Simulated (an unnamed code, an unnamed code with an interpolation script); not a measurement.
# Settings in Wannier-interpolated G0W0: ThGeO4 (I4_1/amd)

How do the Wannier model and the GW settings move the interpolated bands of ThGeO4 (I4_1/amd)?

Method: maximally localised Wannier functions, LDA, plane waves, PAW; PAW set soft_1, in the unnamed code.

## (1) The structure

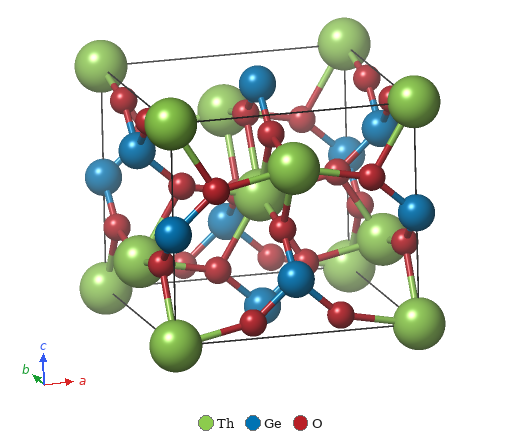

The cell as given, slightly off an axis (thorium green, germanium blue, oxygen red). This picture shows the conventional cell, with its axes. Some periodic images of atoms are drawn too.

The cell and positions come from the Crystallography Open Database and are kept as given unless a step says otherwise. Spin-orbit coupling is left out unless a step names it.

## (2) Wannier model on 8×8×8

Localised functions give a small Hamiltonian that interpolates between mesh points at no cost.

File input.yaml:

```yaml
crystal:
  lattice:
    - [-3.615, 3.615, 3.2695]
    - [3.615, -3.615, 3.2695]
    - [3.615, 3.615, -3.2695]
  atoms:
    - { symbol: Th, position: [0.0, 0.0, 0.0] }
    - { symbol: Th, position: [0.75, 0.25, 0.5] }
    - { symbol: Ge, position: [0.5, 0.5, 0.0] }
    - { symbol: Ge, position: [0.25, 0.75, 0.5] }
    - { symbol: O, position: [0.5017, 0.3214, 0.1803] }
    - { symbol: O, position: [0.0714, 0.3911, 0.3197] }
    - { symbol: O, position: [0.1411, 0.3214, 0.8197] }
    - { symbol: O, position: [0.0714, 0.7517, 0.6803] }
    - { symbol: O, position: [0.2483, 0.9286, 0.3197] }
    - { symbol: O, position: [0.6786, 0.4983, 0.8197] }
    - { symbol: O, position: [0.6089, 0.9286, 0.6803] }
    - { symbol: O, position: [0.6786, 0.8589, 0.1803] }
kpoints:
  mp_grid: { grid: [4, 4, 4] }
hamiltonian:
  xc: lda
  pseudopotentials: { kind: paw, paw: { folder: soft_1 }, xc_functional: pbe }
scf:
  occupations: { method: fixed }
  n_extra_bands: 90
output:
  wannier:
    kmesh: [8, 8, 8]
    projections: [{ species: O, l: p, shell: 2 }, { species: Th, l: f, shell: 5 }]
    minimise: true
    write_hr: true
    seedname: w
    conv_tol: 1.0e-06
    max_iter: 20000
    stability_check: false
    disentanglement:
      window: [2.39, 15.23]
      frozen_window: [2.39, 11.89]
      conv_tol: 1.0e-08
```

Started as:

```bash
$ dft run input.yaml --threads 8 --pin off --max-ram 18432MiB --backend cpu --events-out ev --progress --plain --runs-dir out
```

Numbers of over 12 decimals in the logs are rounded to 6 here.

The log of the run:

```text
Th: projections on atomic orbitals take those of the free atom [Xe 4f14 5d10] 5f0 6s2 6p6 6d2 7s2, of charge +0.00 (hamiltonian.pseudopotentials.projection_atoms); the dataset's partial waves leave at most 9.7e-5 of an orbital's norm unspanned inside its sphere
scf.n_extra_bands = 90 over 50 filled bands (N_el = 100.0): the run solves 140 bands
Engine: dft, x86_64-unknown-linux-gnu
Pseudopotentials: kind: paw
Pseudopotential: Th, paw, valence charge 12, recommended cutoff 420 eV (normal), soft_1/Th.paw
Pseudopotential: Ge, paw, valence charge 14, recommended cutoff 420 eV (normal), soft_1/Ge.paw
Pseudopotential: O, paw, valence charge 6, recommended cutoff 420 eV (normal), soft_1/O.paw
Functional definition: SPW92
  exchange = slater_x
  correlation = pw_c
Crystal: 12 atoms, lattice volume = 170.906 Å³
Basis set: ecut = 420 eV, 3291 PW (Γ)
Bands: 140, of which v1, the nominal top of the filled ones, is band 50 counted from 1 (49 counted from 0)
Symmetry: 16 space group operations
Space group: I41/amd (ITA 141), of the structure as read, at distance tolerance 5.5e-5 Å
k-points: 13 of 64
Non-local potential: Th, projectors of the file, l = 0: 3, l = 1: 2, l = 2: 2, l = 3: 3
Non-local potential: Ge, projectors of the file, l = 0: 2, l = 1: 2, l = 2: 3, l = 3: 1
Non-local potential: O, projectors of the file, l = 0: 2, l = 1: 2, l = 2: 1
PAW form: soft (Blöchl's): semilocal exchange-correlation on the pseudo side does not see the compensation charge
PAW frozen core: Th, regenerated for the run's functional, and the local potential with it (the file was generated under x = pbe(κ = 0.804, μ = 0.219515), c = pbe(β = 0.066725))
PAW frozen core: Ge, regenerated for the run's functional, and the local potential with it (the file was generated under x = pbe(κ = 0.804, μ = 0.219515), c = pbe(β = 0.066725))
PAW frozen core: O, regenerated for the run's functional, and the local potential with it (the file was generated under x = pbe(κ = 0.804, μ = 0.219515), c = pbe(β = 0.066725))
PAW one-centre angular grid: Th, 590 points (default); XC on 64 Gauss nodes
PAW one-centre angular grid: Ge, 590 points (default); XC on 64 Gauss nodes
PAW one-centre angular grid: O, 110 points (default); XC on 64 Gauss nodes
Initial density: superposition of atomic densities (chi_scale 0.1, normalization cell, long waves kept (reshape's long-wave potential 0.01 eV rms))
Initial wavefunctions: pseudopotential atomic-orbital guess
Functional: x = slater, c = lda
SCF iter   1: F=—  HF=-38643.851467 eV  |F-HF|=—  |Δ(HF+E_count)|=         —  Δρ=6.45e-2  dr2=9.34e0  ethr=3.10e-3  ⟨swp⟩=4.0  Hψ=6242  notcnv=0  defer=1093
[...]
E_local      = -8727.952830  (includes V_loc(G=0)·N_el)
  E_nonlocal   = 1196.679410
  E_hartree    = 3713.257489
  E_xc         = -1890.806652
  E_vxc        = -1213.953962  (∫ρ·V_xc dr)
  E_paw        = -28076.603274  (= ΣΔE_a)
  E_vpaw       = -1073.166354  (= ΣTr[D̂ρ^β])
  E_aug_tail   = 0.006305  (compensation charges beyond the density's cutoff)
  E_ewald      = -6838.095281
  E_core_change = 5.073592  (= ΣΔE_core)
  E_smearing   = -0.000000  (= −TS)
  E_closure    = 0.000000  (closes the sum)
  Σ components = -38641.052318   (vs F -38641.052318, Δ=0.00e0)
--- Band table (eV; the first three rows and the last of 13) ---
  k-point 0: bands = [... 46 lower, 7.0146, 7.2200, 7.3005, 7.3005, 11.3870, 12.8108, 12.8427, 13.0162, ... 86 higher]
  k-point 1: bands = [... 46 lower, 6.9042, 6.9248, 6.9473, 7.0800, 11.8443, 12.8691, 12.8977, 12.9992, ... 86 higher]
  k-point 2: bands = [... 46 lower, 6.6972, 6.6972, 6.8323, 6.8323, 12.5501, 12.5501, 12.9852, 12.9852, ... 86 higher]
  k-point 12: bands = [... 46 lower, 6.5633, 6.5633, 7.4598, 7.4598, 12.6009, 12.6009, 12.7354, 12.7354, ... 86 higher]
Wannier search: line search 1 of at most 20000: gauge-dependent spread (as the search counts it) 8.1118404 Å², largest recent change 1.6e0 Å² against conv_tol 1.0e-6 Å², 0 stops escaped
Wannier search: line search 100 of at most 20000: gauge-dependent spread (as the search counts it) 6.0195026 Å², largest recent change 1.6e-4 Å² against conv_tol 1.0e-6 Å², 0 stops escaped
Wannier search: line search 200 of at most 20000: gauge-dependent spread (as the search counts it) 6.0058571 Å², largest recent change 1.4e-4 Å² against conv_tol 1.0e-6 Å², 0 stops escaped
Wannier search: line search 300 of at most 20000: gauge-dependent spread (as the search counts it) 5.9909322 Å², largest recent change 1.9e-4 Å² against conv_tol 1.0e-6 Å², 0 stops escaped
Wannier search: line search 400 of at most 20000: gauge-dependent spread (as the search counts it) 5.9693032 Å², largest recent change 3.0e-4 Å² against conv_tol 1.0e-6 Å², 0 stops escaped
Wannier search: line search 500 of at most 20000: gauge-dependent spread (as the search counts it) 5.9332622 Å², largest recent change 4.6e-4 Å² against conv_tol 1.0e-6 Å², 0 stops escaped
Wannier search: line search 600 of at most 20000: gauge-dependent spread (as the search counts it) 5.8749172 Å², largest recent change 7.7e-4 Å² against conv_tol 1.0e-6 Å², 0 stops escaped
Wannier search: line search 700 of at most 20000: gauge-dependent spread (as the search counts it) 5.7951491 Å², largest recent change 9.5e-4 Å² against conv_tol 1.0e-6 Å², 0 stops escaped
[...]
Wannier search: line search 1400 of at most 20000: gauge-dependent spread (as the search counts it) 5.5542865 Å², largest recent change 1.7e-5 Å² against conv_tol 1.0e-6 Å², 0 stops escaped
Wannier search: line search 1500 of at most 20000: gauge-dependent spread (as the search counts it) 5.5530931 Å², largest recent change 8.9e-6 Å² against conv_tol 1.0e-6 Å², 0 stops escaped
Wannier search: line search 1600 of at most 20000: gauge-dependent spread (as the search counts it) 5.5525518 Å², largest recent change 3.9e-6 Å² against conv_tol 1.0e-6 Å², 0 stops escaped
Wannier search: line search 1700 of at most 20000: gauge-dependent spread (as the search counts it) 5.5523069 Å², largest recent change 1.7e-6 Å² against conv_tol 1.0e-6 Å², 0 stops escaped
[key lines of the parts left out:]
SCF converged after 9 iterations
Free energy (F): -38641.052318 eV
Fermi energy:    7.459843 eV
```

Run time: 1.8 min. Hardware: 8 threads of INTEL XEON PLATINUM 8581C at 2.10GHz (Emerald Rapids), shared host; peak memory 5.7 GiB.

This step gave:

- gauge-invariant spread: 58.81 Å²
- diagonal spread: 0.02112 Å²
- off-diagonal spread: 5.531 Å²
- total spread: 64.36 Å²
- least projectability: 0.06706
- localisation steps: 1760
- disentanglement steps: 127
- r.m.s. interpolation error: 1.07e-4 eV
- r.m.s. error near the gap: 1.12e-4 eV

Near the gap the model misses directly solved bands by 0.1 meV r.m.s. and by 2 meV at most in the window tested. This tests the starting bands, not the corrections carried with them.

## (3) Wannier model on 4×4×4

input.yaml: that of step 2 with these lines changed.

```diff
@@ -28,3 +28,3 @@
   wannier:
-    kmesh: [8, 8, 8]
+    kmesh: [4, 4, 4]
     projections: [{ species: O, l: p, shell: 2 }, { species: Th, l: f, shell: 5 }]
```

The log of the run:

```text
[...]
Crystal: 12 atoms, lattice volume = 170.906 Å³
Basis set: ecut = 420 eV, 3291 PW (Γ)
Bands: 140, of which v1, the nominal top of the filled ones, is band 50 counted from 1 (49 counted from 0)
Symmetry: 16 space group operations
[...]
k-points: 13 of 64
[...]
SCF iter   1: F=—  HF=-38643.851467 eV  |F-HF|=—  |Δ(HF+E_count)|=         —  Δρ=6.45e-2  dr2=9.34e0  ethr=3.10e-3  ⟨swp⟩=4.0  Hψ=6242  notcnv=0  defer=1093
[...]
SCF iter   9: F=-38641.052318 eV  HF=-38641.052318 eV  |F-HF|=1.86e-9  |Δ(HF+E_count)|=   6.48e-8  Δρ=2.10e-6  dr2=5.96e-9  ethr=1.00e-10  ⟨swp⟩=14.1  Hψ=14817  notcnv=0
SCF 1 converged in 9 iterations: F = -38641.052318 eV  dr2 = 5.96e-9
[...]
NSCF: frozen V_eff on 17 k-points
[...]
SCF converged after 9 iterations
Free energy (F): -38641.052318 eV
[...]
Internal energy: -38641.052318 eV  (E = F + TS)
E sigma→0 (E₀):  -38641.052318 eV
Fermi energy:    7.459843 eV
[...]
--- Band table (eV; the first three rows and the last of 13) ---
  k-point 0: bands = [... 46 lower, 7.0146, 7.2200, 7.3005, 7.3005, 11.3870, 12.8108, 12.8427, 13.0162, ... 86 higher]
  k-point 1: bands = [... 46 lower, 6.9042, 6.9248, 6.9473, 7.0800, 11.8443, 12.8691, 12.8977, 12.9992, ... 86 higher]
  k-point 2: bands = [... 46 lower, 6.6972, 6.6972, 6.8323, 6.8323, 12.5501, 12.5501, 12.9852, 12.9852, ... 86 higher]
  k-point 12: bands = [... 46 lower, 6.5633, 6.5633, 7.4598, 7.4598, 12.6009, 12.6009, 12.7354, 12.7354, ... 86 higher]
[...]
```

It took 11 s on 8 threads; peak memory 1.4 GiB; 63 s of CPU time.

Numbers from this step:

```yaml
gauge_invariant_spread: 55.18 Å²
diagonal_spread: 0.01877 Å²
off_diagonal_spread: 5.463 Å²
total_spread: 60.66 Å²
least_projectability: 0.06706
localisation_steps: 350
disentanglement_steps: 37
r_m_s_interpolation_error: 0.002425 eV
r_m_s_error_near_the_gap: 0.001140 eV
```

Near the gap the model misses directly solved bands by 1.1 meV r.m.s. and by 25 meV at most in the window tested. This tests the starting bands, not the corrections carried with them.

Frozen up to 4.43 eV; above it the model need not follow the bands. Electronic bands along the path, in eV, zero at the valence-band top; v1 is the highest filled band, c1 the lowest empty one:

| point | v4 | v3 | v2 | v1 | c1 | c2 | c3 | c4 |
| --- | --- | --- | --- | --- | --- | --- | --- | --- |
| Γ | -0.45 | -0.24 | -0.16 | -0.16 | 3.93 | 5.35 | 5.38 | 5.56 |
| X | -0.76 | -0.76 | -0.63 | -0.63 | 5.11 | 5.11 | 5.53 | 5.53 |
| M | -0.90 | -0.90 | 0.00 | 0.00 | 5.14 | 5.14 | 5.29 | 5.29 |
| Γ | -0.45 | -0.24 | -0.16 | -0.16 | 3.93 | 5.35 | 5.38 | 5.56 |
| Z | -0.94 | -0.86 | -0.01 | -0.01 | 4.95 | 5.30 | 5.30 | 5.32 |
| jump to Z0 | -0.94 | -0.86 | -0.01 | -0.01 | 4.95 | 5.30 | 5.30 | 5.32 |
| M | -0.90 | -0.90 | 0.00 | 0.00 | 5.14 | 5.14 | 5.29 | 5.29 |
| jump to X | -0.76 | -0.76 | -0.63 | -0.63 | 5.11 | 5.11 | 5.53 | 5.53 |
| P | -0.89 | -0.89 | -0.38 | -0.38 | 5.11 | 5.11 | 5.54 | 5.54 |
| N | -0.70 | -0.67 | -0.39 | -0.04 | 4.86 | 5.16 | 5.47 | 5.62 |
| Γ | -0.45 | -0.24 | -0.16 | -0.16 | 3.93 | 5.35 | 5.38 | 5.56 |

The same for Kohn-Sham, solved directly:

| point | v4 | v3 | v2 | v1 | c1 | c2 | c3 | c4 |
| --- | --- | --- | --- | --- | --- | --- | --- | --- |
| Γ | -0.45 | -0.24 | -0.16 | -0.16 | 3.93 | 5.35 | 5.38 | 5.56 |
| X | -0.76 | -0.76 | -0.63 | -0.63 | 5.09 | 5.09 | 5.53 | 5.53 |
| M | -0.90 | -0.90 | 0.00 | 0.00 | 5.14 | 5.14 | 5.28 | 5.28 |
| Γ | -0.45 | -0.24 | -0.16 | -0.16 | 3.93 | 5.35 | 5.38 | 5.56 |
| Z | -0.94 | -0.86 | 0.00 | 0.00 | 4.94 | 5.29 | 5.29 | 5.32 |
| Z0 | -0.94 | -0.86 | 0.00 | 0.00 | 4.94 | 5.29 | 5.29 | 5.32 |
| M | -0.90 | -0.90 | 0.00 | 0.00 | 5.14 | 5.14 | 5.28 | 5.28 |
| X | -0.76 | -0.76 | -0.63 | -0.63 | 5.09 | 5.09 | 5.53 | 5.53 |
| P | -0.89 | -0.89 | -0.38 | -0.38 | 5.08 | 5.08 | 5.53 | 5.53 |
| N | -0.70 | -0.67 | -0.39 | -0.04 | 4.86 | 5.16 | 5.45 | 5.58 |
| Γ | -0.45 | -0.24 | -0.16 | -0.16 | 3.93 | 5.35 | 5.38 | 5.56 |

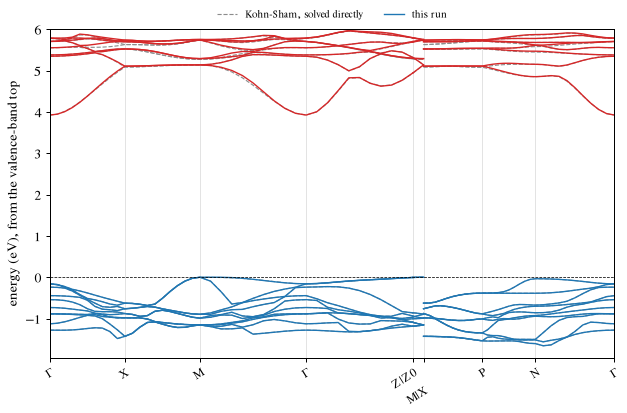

Electronic bands along the path; lines of filled and empty bands in two colours; dashed: Kohn-Sham, solved directly.

## (4) A faulty Wannier input

input.yaml: that of step 3 with these lines changed.

```diff
@@ -29,3 +29,3 @@
     kmesh: [4, 4, 4]
-    projections: [{ species: O, l: p, shell: 2 }, { species: Th, l: f, shell: 5 }]
+    projections: [{ species: Th, l: f, shell: 5 }]
     minimise: true
```

The log of the run:

```text
Th: projections on atomic orbitals take those of the free atom [Xe 4f14 5d10] 5f0 6s2 6p6 6d2 7s2, of charge +0.00 (hamiltonian.pseudopotentials.projection_atoms); the dataset's partial waves leave at most 9.7e-5 of an orbital's norm unspanned inside its sphere
scf.n_extra_bands = 90 over 50 filled bands (N_el = 100.0): the run solves 140 bands
Engine: dft, x86_64-unknown-linux-gnu
Pseudopotentials: kind: paw
Pseudopotential: Th, paw, valence charge 12, recommended cutoff 420 eV (normal), soft_1/Th.paw
Pseudopotential: Ge, paw, valence charge 14, recommended cutoff 420 eV (normal), soft_1/Ge.paw
Pseudopotential: O, paw, valence charge 6, recommended cutoff 420 eV (normal), soft_1/O.paw
Functional definition: SPW92
  exchange = slater_x
  correlation = pw_c
Crystal: 12 atoms, lattice volume = 170.906 Å³
Basis set: ecut = 420 eV, 3291 PW (Γ)
Bands: 140, of which v1, the nominal top of the filled ones, is band 50 counted from 1 (49 counted from 0)
Symmetry: 16 space group operations
Space group: I41/amd (ITA 141), of the structure as read, at distance tolerance 5.5e-5 Å
k-points: 13 of 64
Non-local potential: Th, projectors of the file, l = 0: 3, l = 1: 2, l = 2: 2, l = 3: 3
Non-local potential: Ge, projectors of the file, l = 0: 2, l = 1: 2, l = 2: 3, l = 3: 1
Non-local potential: O, projectors of the file, l = 0: 2, l = 1: 2, l = 2: 1
PAW form: soft (Blöchl's): semilocal exchange-correlation on the pseudo side does not see the compensation charge
PAW frozen core: Th, regenerated for the run's functional, and the local potential with it (the file was generated under x = pbe(κ = 0.804, μ = 0.219515), c = pbe(β = 0.066725))
[...]
SCF converged after 9 iterations
Free energy (F): -38641.052318 eV
Harris-Foulkes:  -38641.052318 eV  (|F-HF|=1.86e-9)
Internal energy: -38641.052318 eV  (E = F + TS)
E sigma→0 (E₀):  -38641.052318 eV
Fermi energy:    7.459843 eV
--- Per-component energies (eV) ---
  E_band       = -414.486275
  E_kinetic    = 1977.388923
  E_local      = -8727.952830  (includes V_loc(G=0)·N_el)
  E_nonlocal   = 1196.679410
  E_hartree    = 3713.257489
  E_xc         = -1890.806652
  E_vxc        = -1213.953962  (∫ρ·V_xc dr)
  E_paw        = -28076.603274  (= ΣΔE_a)
  E_vpaw       = -1073.166354  (= ΣTr[D̂ρ^β])
  E_aug_tail   = 0.006305  (compensation charges beyond the density's cutoff)
  E_ewald      = -6838.095281
  E_core_change = 5.073592  (= ΣΔE_core)
  E_smearing   = -0.000000  (= −TS)
  E_closure    = 0.000000  (closes the sum)
  Σ components = -38641.052318   (vs F -38641.052318, Δ=0.00e0)
--- Band table (eV; the first three rows and the last of 13) ---
  k-point 0: bands = [... 46 lower, 7.0146, 7.2200, 7.3005, 7.3005, 11.3870, 12.8108, 12.8427, 13.0162, ... 86 higher]
  k-point 1: bands = [... 46 lower, 6.9042, 6.9248, 6.9473, 7.0800, 11.8443, 12.8691, 12.8977, 12.9992, ... 86 higher]
  k-point 2: bands = [... 46 lower, 6.6972, 6.6972, 6.8323, 6.8323, 12.5501, 12.5501, 12.9852, 12.9852, ... 86 higher]
  k-point 12: bands = [... 46 lower, 6.5633, 6.5633, 7.4598, 7.4598, 12.6009, 12.6009, 12.7354, 12.7354, ... 86 higher]
WARN: one of the run's output files is refused, and neither it nor the files that depend on it are written in full: <dir> frozen window holds 23 > num_wann = 14 bands at ik = 0 (ik counts from 0, the k-points of the .win, .mmn and .eig files from 1)
Error: <dir> frozen window holds 23 > num_wann = 14 bands at ik = 0 (ik counts from 0, the k-points of the .win, .mmn and .eig files from 1)
```

It took 9.3 s on 8 threads; peak memory 1.4 GiB.

The run ended with an error after its SCF cycle had converged; no result of it is taken.

The program's message: “Error: <dir> frozen window holds 23 > num_wann = 14 bands at ik = 0 (ik counts from 0, the k-points of the .win, .mmn and .eig files from 1)”

The fault put into this input: trial orbitals that do not span the target bands.

## (5) G0W0: 4×4×4 mesh, 712 empty bands, screening to 150 eV, PAW set soft_1 files

G0W0 replaces the xc potential by the self-energy, built once from these orbitals. Only a window of levels is corrected, while the sums run over the empty bands that the input names.

This step: G0W0 on LDA, plane waves, PAW; PAW set soft_1.

input.yaml: that of step 4 with these lines changed.

```diff
@@ -25,16 +25,6 @@
   occupations: { method: fixed }
-  n_extra_bands: 90
-output:
-  wannier:
-    kmesh: [4, 4, 4]
-    projections: [{ species: Th, l: f, shell: 5 }]
-    minimise: true
-    write_hr: true
-    seedname: w
-    conv_tol: 1.0e-06
-    max_iter: 20000
-    stability_check: false
-    disentanglement:
-      window: [2.39, 15.23]
-      frozen_window: [2.39, 11.89]
-      conv_tol: 1.0e-08
+gw:
+  n_empty_bands: 712
+  ecut_chi: 150.0
+  qp_bands: [v22, c1]
+  screening: { model: contour_deformation }
```

The log of the run:

```text
[...]
Crystal: 12 atoms, lattice volume = 170.906 Å³
Basis set: ecut = 420 eV, 3291 PW (Γ)
Bands: 62, of which v1, the nominal top of the filled ones, is band 50 counted from 1 (49 counted from 0)
Symmetry: 16 space group operations
[...]
k-points: 13 of 64
[...]
0    36      4.6574   -25.0287     4.2919   -19.8624  0.7586     3.7719     3.7830  root
[...]
12    48      6.5633   -25.7708     4.1345   -20.8523  0.7679     5.7722     5.7793  root
    12    49      7.4599   -26.9078     4.1759   -22.0322  0.7706     6.7550     6.7601  root
    12    50      7.4599   -26.9078     4.1759   -22.0322  0.7706     6.7550     6.7601  root
    12    51     12.6009   -14.4401    -6.1229   -22.9653  0.7899    15.0879    15.0033  root
[key lines of the parts left out:]
SCF converged after 10 iterations
Free energy (F): -38641.052318 eV
Fermi energy:    7.459858 eV
```

Run time: 15 min. Hardware: 8 threads; peak memory 6.9 GiB.

The G0W0 gap on the mesh is 6.026 eV.

[end of part 1 of 2]

[Paths, hosts, dates, memory and timing lines, banners, echoed tables and standing remarks are left out of the program output.]

[Logs are printed without paths, hosts, clocks, repeated set-up lines and the standing remarks that a program may print on its own settings, such as how far it seeks lower states.]

[Runs of the session that timed out or met a known fault of the program may be left out.]

[Hosts, paths, dates, database ids (printed as entryN), source tags and the programs' standing remarks are cut or masked in the printed files.]
